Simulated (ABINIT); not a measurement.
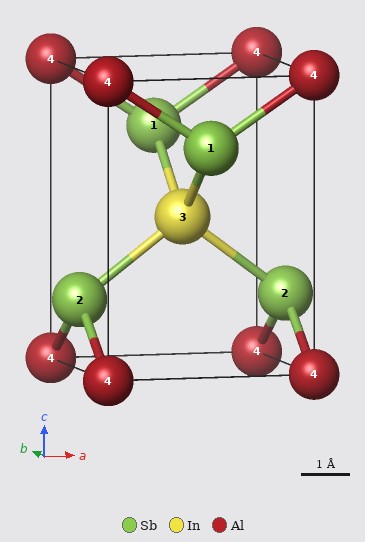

**Figure 1.** The structure as given in the input (ball-and-stick view of the cell of the calculation, seen slightly off an axis; atoms are numbered from 1 in the order of the input). An atom can appear more than once, as a periodic image. Near neighbours in the periodic cell (some may lie outside the picture): Sb has 2 Al at 2.70 Å and 2 In at 2.82 Å; In has 4 Sb at 2.82 Å; Al has 4 Sb at 2.70 Å.

AlInSb2: dielectric calculation (part 1 of 3)

System: AlInSb2 (P-4m2, 4 atoms in the cell).
Method: Kohn-Sham DFT of a periodic cell, BLYP, SPMS NC PBE v1.0, no spin polarisation (ABINIT 10.8.3).

The structure derives from a Materials Project entry.

**Output**
```
.Version 10.8.3 of ABINIT
 DATASET    1 : space group P-4 m 2 (#115); Bravais tP (primitive tetrag.)
================================================================================
 Values of the parameters that define the memory need for DATASET  1.
     intxc =       0    ionmov =       0      iscf =       7    lmnmax =       8
     lnmax =       8     mgfft =      60  mpssoang =       4    mqgrid =    3001
     natom =       4  nloc_mem =       1    nspden =       1   nspinor =       1
    nsppol =       1      nsym =       8    n1xccc =    2501    ntypat =       3
    occopt =       1   xclevel =       2
       mpw =        5513          nfft =       96000          nkpt =           3
================================================================================
================================================================================

 DATASET    2 : space group P-4 m 2 (#115); Bravais tP (primitive tetrag.)
================================================================================
 Values of the parameters that define the memory need for DATASET  2 (RF).
     intxc =       0      iscf =      -3    lmnmax =       8     lnmax =       8
     mgfft =      60  mpssoang =       4    mqgrid =    3001     natom =       4
  nloc_mem =       1    nspden =       1   nspinor =       1    nsppol =       1
      nsym =       8    n1xccc =    2501    ntypat =       3    occopt =       1
   xclevel =       2
      nfft =       96000          nkpt =          16
================================================================================
================================================================================

 DATASET    3 : space group P-4 m 2 (#115); Bravais tP (primitive tetrag.)
================================================================================
 Values of the parameters that define the memory need for DATASET  3 (RF).
     intxc =       0      iscf =       7    lmnmax =       8     lnmax =       8
     mgfft =      60  mpssoang =       4    mqgrid =    3001     natom =       4
  nloc_mem =       1    nspden =       1   nspinor =       1    nsppol =       1
      nsym =       8    n1xccc =    2501    ntypat =       3    occopt =       1
   xclevel =       2
      nfft =       96000          nkpt =          16
================================================================================
================================================================================

--------------------------------------------------------------------------------
------------- Echo of variables that govern the present computation ------------
--------------------------------------------------------------------------------
 -outvars: echo values of preprocessed input variables --------
            acell      1.0000000000E+00  1.0000000000E+00  1.0000000000E+00 Bohr
              amu      1.21753000E+02  1.14820000E+02  2.69815390E+01
           diemac      6.00000000E+00
             ecut      2.60000000E+01 Hartree
           getddk1          0
           getddk2          0
           getddk3          2
           getwfk1          0
           getwfk2          1
           getwfk3          1
             iscf1          7
             iscf2         -3
             iscf3          7
              ixc     -106131
           jdtset        1    2    3
           kptopt1          1
           kptopt2          2
           kptopt3          2
         kptrlatt        4    0    0      0    4    0      0    0    2
          kptrlen      2.39950733E+01
            natom           4
            nband1         23
            nband2         23
            nband3         23
           ndtset           3
            ngfft          40      40      60
             nkpt1          3
             nkpt2         16
             nkpt3         16
             nqpt1          0
             nqpt2          1
             nqpt3          1
            nstep          80
             nsym           8
           ntypat           3
        optdriver1          0
        optdriver2          1
        optdriver3          1
           prtden           0
        prtebands           0
           prteig           0
            prtwf1          1
            prtwf2          1
            prtwf3          0
           rfelfd1          0
           rfelfd2          2
           rfelfd3          3
            rprim      8.5154187428E+00  0.0000000000E+00  0.0000000000E+00
                       0.0000000000E+00  8.5154187428E+00  0.0000000000E+00
                       0.0000000000E+00  0.0000000000E+00  1.1997536665E+01
           shiftk      5.00000000E-01  5.00000000E-01  5.00000000E-01
          spgroup         115
           tolvrs1     1.00000000E-15
           tolvrs2     0.00000000E+00
           tolvrs3     1.00000000E-09
           tolwfr1     0.00000000E+00
           tolwfr2     1.00000000E-18
           tolwfr3     0.00000000E+00
            typat      1  1  2  3
           xangst      2.2530827685E+00  0.0000000000E+00  4.8672275606E+00
                       0.0000000000E+00  2.2530827685E+00  1.4815954251E+00
                       2.2530827685E+00  2.2530827685E+00  3.1744114928E+00
                       0.0000000000E+00  0.0000000000E+00  0.0000000000E+00
            xcart      4.2577093714E+00  0.0000000000E+00  9.1977270819E+00
                       0.0000000000E+00  4.2577093714E+00  2.7998095829E+00
                       4.2577093714E+00  4.2577093714E+00  5.9987683324E+00
                       0.0000000000E+00  0.0000000000E+00  0.0000000000E+00
             xred      5.0000000000E-01  0.0000000000E+00  7.6663463000E-01
                       0.0000000000E+00  5.0000000000E-01  2.3336537000E-01
                       5.0000000000E-01  5.0000000000E-01  5.0000000000E-01
                       0.0000000000E+00  0.0000000000E+00  0.0000000000E+00
            znucl       51.00000   49.00000   13.00000

================================================================================

 chkinp: Checking input parameters for consistency, jdtset=   1.

 chkinp: Checking input parameters for consistency, jdtset=   2.

 chkinp: Checking input parameters for consistency, jdtset=   3.

================================================================================
== DATASET  1 ==================================================================

--- !DatasetInfo
iteration_state: {dtset: 1, }
dimensions: {natom: 4, nkpt: 3, mband: 23, nsppol: 1, nspinor: 1, nspden: 1, mpw: 5513, }
cutoff_energies: {ecut:  26.0, pawecutdg:  -1.0, }
electrons: {nelect:   4.60000000E+01, charge:   0.00000000E+00, occopt:   1.00000000E+00, tsmear:   1.00000000E-02, }
meta: {optdriver: 0, ionmov: 0, optcell: 0, iscf: 7, paral_kgb: 0, }
...

 Real(R)+Recip(G) space primitive vectors, cartesian coordinates (Bohr,Bohr^-1):
 R(1)=  8.5154187  0.0000000  0.0000000  G(1)=  0.1174340  0.0000000  0.0000000
 R(2)=  0.0000000  8.5154187  0.0000000  G(2)=  0.0000000  0.1174340  0.0000000
 R(3)=  0.0000000  0.0000000 11.9975367  G(3)=  0.0000000  0.0000000  0.0833504
 Unit cell volume ucvol=  8.6996965E+02 bohr^3
 Angles (23,13,12)=  9.00000000E+01  9.00000000E+01  9.00000000E+01 degrees

 getcut: wavevector=  0.0000  0.0000  0.0000  ngfft=  40  40  60
         ecut(hartree)=     26.000   => boxcut(ratio)=   2.04645

--- Pseudopotential description ------------------------------------------------
- pspini: atom type   1  psp file is ./51_Sb_15_2.3_2.4_pbe_n_v1.0.psp8
  51.00000  15.00000    210707                znucl, zion, pspdat
    8   11    3    4       600   0.00000      pspcod,pspxc,lmax,lloc,mmax,r2well
    5.99000000000000    5.00000000000000    0.00000000000000   rchrg,fchrg,qchrg
     nproj     2     2     2     2
     extension_switch     1

- pspini: atom type   2  psp file is ./49_In_13_2.5_3.1_pbe_n_v1.0.psp8
  49.00000  13.00000    220731                znucl, zion, pspdat
    8   11    2    4       600   0.00000      pspcod,pspxc,lmax,lloc,mmax,r2well
    5.99000000000000    5.00000000000000    0.00000000000000   rchrg,fchrg,qchrg
     nproj     2     2     2
     extension_switch     1

- pspini: atom type   3  psp file is ./13_Al_3_1.9_1.9_pbe_n_v1.0.psp8
  13.00000   3.00000    220721                znucl, zion, pspdat
    8   11    2    4       600   0.00000      pspcod,pspxc,lmax,lloc,mmax,r2well
    5.99000000000000    5.00000000000000    0.00000000000000   rchrg,fchrg,qchrg
     nproj     2     2     2
     extension_switch     1

   7.23919115E+03                                ecore*ucvol(ha*bohr**3)
--------------------------------------------------------------------------------

================================================================================

--- !BeginCycle
iteration_state: {dtset: 1, }
solver: {iscf: 7, nstep: 80, nline: 4, wfoptalg: 0, }
tolerances: {tolvrs: 1.00E-15, }
...

     iter   Etot(hartree)      deltaE(h)  residm     vres2
 ETOT  1  -232.60850227910    -2.326E+02 3.572E-01 1.881E+03
 ETOT  2  -235.06866871593    -2.460E+00 1.735E-02 3.010E+03
 ETOT  3  -235.43442295589    -3.658E-01 1.136E-02 4.704E+02
 ETOT  4  -235.45698933216    -2.257E-02 5.411E-05 3.162E+02
 ETOT  5  -235.49121592319    -3.423E-02 1.148E-04 4.627E+01
 ETOT  6  -235.49562894788    -4.413E-03 1.474E-05 1.218E+01
 ETOT  7  -235.49690030102    -1.271E-03 7.213E-06 8.498E-01
 ETOT  8  -235.49699668098    -9.638E-05 6.222E-07 8.725E-02
 ETOT  9  -235.49700805472    -1.137E-05 1.356E-07 1.544E-03
 ETOT 10  -235.49700827038    -2.157E-07 1.204E-09 1.289E-04
 ETOT 11  -235.49700828510    -1.472E-08 1.585E-10 2.544E-07
 ETOT 12  -235.49700828516    -5.980E-11 1.687E-12 7.325E-09
 ETOT 13  -235.49700828516     3.979E-12 5.331E-14 1.071E-09
 ETOT 14  -235.49700828516    -1.023E-12 3.369E-15 4.518E-11
 ETOT 15  -235.49700828516    -1.648E-12 2.314E-16 4.973E-12
 ETOT 16  -235.49700828516     4.150E-12 1.281E-17 1.051E-13
 ETOT 17  -235.49700828516     8.242E-13 9.048E-19 1.014E-14
 ETOT 18  -235.49700828516     8.242E-13 4.756E-20 3.652E-16

 At SCF step   18       vres2   =  3.65E-16 < tolvrs=  1.00E-15 =>converged.

 Cartesian components of stress tensor (hartree/bohr^3)
  sigma(1 1)= -1.04580751E-04  sigma(3 2)=  0.00000000E+00
  sigma(2 2)= -1.04580751E-04  sigma(3 1)=  0.00000000E+00
  sigma(3 3)= -1.33042453E-04  sigma(2 1)=  0.00000000E+00

--- !ResultsGS
iteration_state: {dtset: 1, }
comment   : Summary of ground state results
lattice_vectors:
- [  8.5154187,   0.0000000,   0.0000000, ]
- [  0.0000000,   8.5154187,   0.0000000, ]
- [  0.0000000,   0.0000000,  11.9975367, ]
lattice_lengths: [   8.51542,    8.51542,   11.99754, ]
lattice_angles: [ 90.000,  90.000,  90.000, ] # degrees, (23, 13, 12)
lattice_volume:   8.6996965E+02
convergence: {deltae:  8.242E-13, res2:  3.652E-16, residm:  4.756E-20, diffor: null, }
etotal    :  -2.35497008E+02
entropy   :   0.00000000E+00
fermie    :   9.08838175E-02
cartesian_stress_tensor: # hartree/bohr^3
- [ -1.04580751E-04,   0.00000000E+00,   0.00000000E+00, ]
- [  0.00000000E+00,  -1.04580751E-04,   0.00000000E+00, ]
- [  0.00000000E+00,   0.00000000E+00,  -1.33042453E-04, ]
pressure_GPa:   3.3560E+00
xred      :
- [  5.0000E-01,   0.0000E+00,   7.6663E-01, Sb]
- [  0.0000E+00,   5.0000E-01,   2.3337E-01, Sb]
- [  5.0000E-01,   5.0000E-01,   5.0000E-01, In]
- [  0.0000E+00,   0.0000E+00,   0.0000E+00, Al]
cartesian_forces: # hartree/bohr
- [ -0.00000000E+00,  -0.00000000E+00,   1.18874086E-03, ]
- [ -0.00000000E+00,  -0.00000000E+00,  -1.18874086E-03, ]
- [ -0.00000000E+00,  -0.00000000E+00,   5.42101086E-20, ]
- [ -0.00000000E+00,  -0.00000000E+00,   5.42101086E-20, ]
force_length_stats: {min:   5.42101086E-20, max:   1.18874086E-03, mean:   5.94370428E-04, }
...

 Integrated electronic density in atomic spheres:
 ------------------------------------------------
 Atom  Sphere_radius  Integrated_density
    1        2.00000         11.26367229
    2        2.00000         11.26367229
    3        2.00000          9.89103589
    4        2.00000          0.84979500
================================================================================

 ----iterations are completed or convergence reached----
```

Cost: the ABINIT run behind this (4 atoms in its input) took 9.2 min on one thread of Arm Neoverse V1. The host was shared with other jobs, which can slow a run.
